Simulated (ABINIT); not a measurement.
# Beyond one shot: TlCl (Pm-3m), part 4 of 4

Wanted: G0W0 and self-consistent gaps of TlCl (Pm-3m), with the cost of the cycles.

ABINIT 10.8.3; PBE and many-body steps on it, plane waves. Known limits of the many-body steps: not at the basis limit; no spin-orbit coupling; coarse k mesh.

So far. Step 20 (QSGW, cycle 6): Against the cycle before, the gap moves by −0.020 eV.

The database entry behind the starting cell differs from later determinations by our own check (0.1 to 0.3 % short, probably kX units), so it need not match the best structure at ambient conditions.

### 22. Screening, 4×4×4 mesh, 56 bands, screening to 108.8 eV

This step: RPA screening on PBE from quasiparticle energies and orbitals, plane waves, norm-conserving pseudopotentials.

File run.abi:

```
acell 3*1.0 Angstrom
rprim 
  3.834000000000 0.000000000000 0.000000000000
  0.000000000000 3.834000000000 0.000000000000
  0.000000000000 0.000000000000 3.834000000000
ntypat 2
znucl 81 17
natom 2
typat 1 2
xred 
  0.000000000000 0.000000000000 0.000000000000
  0.500000000000 0.500000000000 0.500000000000
pp_dirpath "pseudos"
pseudos "Tl.upf, Cl.upf"
ecut 34
ngkpt 4 4 4
nshiftk 1
shiftk 0 0 0
kptopt 1
chksymbreak 0
istwfk *1
occopt 1
irdwfk 1
optdriver 3
nband 56
ecuteps 4
inclvkb 2
awtr 1
symchi 1
irdqps 1
gwcalctyp 28
nqptdm 9
qptdm 
  0.2500000000 0.0000000000 0.0000000000
  0.5000000000 0.0000000000 0.0000000000
  0.2500000000 0.2500000000 0.0000000000
  0.5000000000 0.2500000000 0.0000000000
  0.5000000000 0.5000000000 0.0000000000
  0.2500000000 0.2500000000 0.2500000000
  0.5000000000 0.2500000000 0.2500000000
  0.5000000000 0.5000000000 0.2500000000
  0.5000000000 0.5000000000 0.5000000000
indata_prefix "in"
outdata_prefix "out"
tmpdata_prefix "tmp"
```

File mrgscr.stdin:

```
2
merged
q0_SCR
out_SCR
1
```

Launch:

```bash
OMP_NUM_THREADS=1 mpirun -n 4 abinit run.abi > log; mrgscr < mrgscr.stdin
```

Numbers of over 12 decimals in the logs are rounded to 6 here.

The log of the run:

```text
.Version 10.8.3 of ABINIT. v10.8.2 released Aug 2026.

 Symmetries : space group Pm -3 m (#221); Bravais cP (primitive cubic)
[... echo of the input left out ...]
== DATASET  1 ==================================================================
-   mpi_nproc: 4, omp_nthreads: 1 (-1 if OMP is not activated)

--- !DatasetInfo
iteration_state: {dtset: 1, }
dimensions: {natom: 2, nkpt: 10, mband: 56, nsppol: 1, nspinor: 1, nspden: 1, mpw: 3695, }
cutoff_energies: {ecut:  34.0, pawecutdg:  -1.0, }
[...]
q-point number  1        q = ( 0.250000, 0.000000, 0.000000) [r.l.u.]
--------------------------------------------------------------------------------
[... chi0 elements left out ...]
  Average fulfillment of the sum rule on Im[epsilon] for q-point    2 :     72.44  [%]

--------------------------------------------------------------------------------
  q-point number  2        q = ( 0.500000, 0.000000, 0.000000) [r.l.u.]
--------------------------------------------------------------------------------
[... chi0 elements left out ...]
  Average fulfillment of the sum rule on Im[epsilon] for q-point    3 :     63.15  [%]

 [... 7 further q-points ...]
```

The job ended after 12 s (4 MPI ranks of Arm Neoverse V1, shared host; peak memory 0.58 GiB; 47 s of CPU time).

This step gave:

- plasma frequency: 26.17 eV
- plane waves in the screening matrix: 147

This screening reads the quasiparticle levels of the cycle before.

### 23. QSGW, cycle 7

This step: QSGW on PBE, plane waves, norm-conserving pseudopotentials.

Edit run.abi of step 22 so:

```diff
@@ -23,12 +23,10 @@
 irdwfk 1
-optdriver 3
+optdriver 4
 nband 56
-ecuteps 4
-inclvkb 2
-awtr 1
-symchi 1
-irdqps 1
 gwcalctyp 28
-nqptdm 9
-qptdm 
+ecutsigx 34
+symsigma 0
+nkptgw 10
+kptgw 
+  0.0000000000 0.0000000000 0.0000000000
   0.2500000000 0.0000000000 0.0000000000
@@ -42,2 +40,18 @@
   0.5000000000 0.5000000000 0.5000000000
+bdgw 
+  11 20
+  11 20
+  11 20
+  11 20
+  11 20
+  11 20
+  11 20
+  11 20
+  11 20
+  11 20
+ecuteps 4
+irdscr 1
+ppmodel 1
+irdqps 1
+rhoqpmix 0.3
 indata_prefix "in"
```

Launch:

```bash
OMP_NUM_THREADS=1 mpirun -n 4 abinit run.abi > log
```

The log of the run:

```text
.Version 10.8.3 of ABINIT. v10.8.2 released Aug 2026.

 Symmetries : space group Pm -3 m (#221); Bravais cP (primitive cubic)
[... echo of the input left out ...]
== DATASET  1 ==================================================================
-   mpi_nproc: 4, omp_nthreads: 1 (-1 if OMP is not activated)

--- !DatasetInfo
iteration_state: {dtset: 1, }
dimensions: {natom: 2, nkpt: 10, mband: 56, nsppol: 1, nspinor: 1, nspden: 1, mpw: 3695, }
cutoff_energies: {ecut:  34.0, pawecutdg:  -1.0, }
[...]
.  kptgw no:  3; Maximum DeltaE = (   0.008  -0.000) for band index:  2
[...]
.  kptgw no:  9; Maximum DeltaE = (   0.005  -0.000) for band index:  4
.  kptgw no: 10; Maximum DeltaE = (   0.001  -0.000) for band index:  1

== END DATASET(S) ==============================================================
================================================================================

 -outvars: echo values of variables after computation  --------
           etotal      0.0000000000E+00
            nband          56
             nkpt          10
          spgroup         221
 [... the other variables as echoed above ...]

 Calculation completed.
```

It took 65 s on 4 MPI ranks; peak memory 1.1 GiB.

This step gave:

```yaml
quasiparticle_gap_on_the_mesh: 3.712 eV
gap_of_the_density_functional_on_the_mesh: 2.082 eV
k_of_the_valence_top: 0.5, 0, 0
k_of_the_conduction_bottom: 0.5, 0, 0
least_direct_quasiparticle_gap_on_the_computed_points: 3.712 eV
```

Against the cycle before, the gap moves by −0.011 eV.

### 24. Side by side

Times are wall times on 4 MPI ranks of Arm Neoverse V1, shared host, good to a factor of about two. A run's time includes the screening step that it read.

| run | mesh | bands | screening cutoff (eV) | DFT gap (eV) | gap on the mesh (eV) | direct (eV) | ε∞ used | time |
| --- | --- | --- | --- | --- | --- | --- | --- | --- |
| G0W0 | 4×4×4 | 56 | 108.8 | 2.082 | 3.162 | 3.162 | 5.51 | 21 s |
| QSGW, cycle 1 | 4×4×4 | 56 | 108.8 | 2.082 | 3.407 | 3.407 | 5.51 | 80 s |
| QSGW, cycle 2 | 4×4×4 | 56 | 108.8 | 2.082 | 3.683 | 3.683 | 4.39 | 83 s |
| QSGW, cycle 3 | 4×4×4 | 56 | 108.8 | 2.082 | 3.768 | 3.768 | 4.26 | 82 s |
| QSGW, cycle 4 | 4×4×4 | 56 | 108.8 | 2.082 | 3.767 | 3.767 | 4.23 | 83 s |
| QSGW, cycle 5 | 4×4×4 | 56 | 108.8 | 2.082 | 3.743 | 3.743 | 4.23 | 83 s |
| QSGW, cycle 6 | 4×4×4 | 56 | 108.8 | 2.082 | 3.723 | 3.723 | 4.24 | 82 s |
| QSGW, cycle 7 | 4×4×4 | 56 | 108.8 | 2.082 | 3.712 | 3.712 | 4.25 | 82 s |

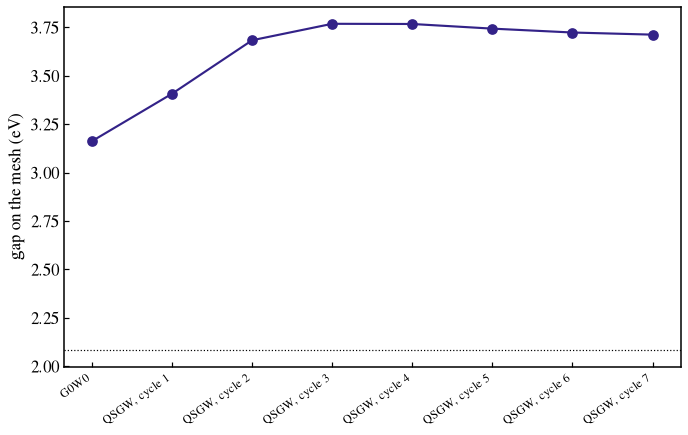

The gap through the cycles; the dotted line is the starting gap.

### 25. Outcome

```
G0W0          : 3.162 eV
QSGW, cycle 1 : 3.407 eV
QSGW, cycle 2 : 3.683 eV
QSGW, cycle 3 : 3.768 eV
QSGW, cycle 4 : 3.767 eV
QSGW, cycle 5 : 3.743 eV
QSGW, cycle 6 : 3.723 eV
QSGW, cycle 7 : 3.712 eV
known limits  : not at the basis limit; no spin-orbit coupling; coarse k mesh
```

Only the bands that the input lists are updated; the others, empty or deep, keep the functional's energies or take a rigid shift. QSGW ends at 3.71 eV, +0.55 eV from G0W0, after 7 cycles that took 9.3 min beside the first screening; the last moved the gap by 0.011 eV. Bands and cutoff are finite, so the gap is not at the basis limit. The miss can reach some tenths of an eV and take either sign; the mesh is an error of its own. The 4×4×4 mesh is coarse for this cell, which bears on the long-range parts of exchange and screening. Where an edge is built on 6p states of lead, bismuth or thallium, scalar-relativistic gaps usually stand too wide, by a few tenths to over one eV. In the updated screening the q = 0 part is built from Kohn-Sham bands under a rigid shift, the other q from the quasiparticle levels. The many-body steps are scalar-relativistic: spin-orbit coupling is not in them.

[Paths, hosts, dates, memory and timing lines, banners, echoed tables and standing remarks are left out of the program output.]

[Logs are printed without paths, hosts, clocks, repeated set-up lines and the standing remarks that a program may print on its own settings, such as how far it seeks lower states.]

[Runs of the session that timed out or met a known fault of the program may be left out.]

[Hosts, paths, dates, database ids (printed as entryN), source tags and the programs' standing remarks are cut or masked in the printed files.]

[G0W0 gaps are taken among the corrected bands and points alone; a level outside them can change the order at an edge.]

[Where the unnamed code stands beside ABINIT at settings called matched, ABINIT's density can come from a denser mesh and the files from another edition; pairs whose starting gaps differed by over 0.03 eV were left out, so agreement reads better than it is.]
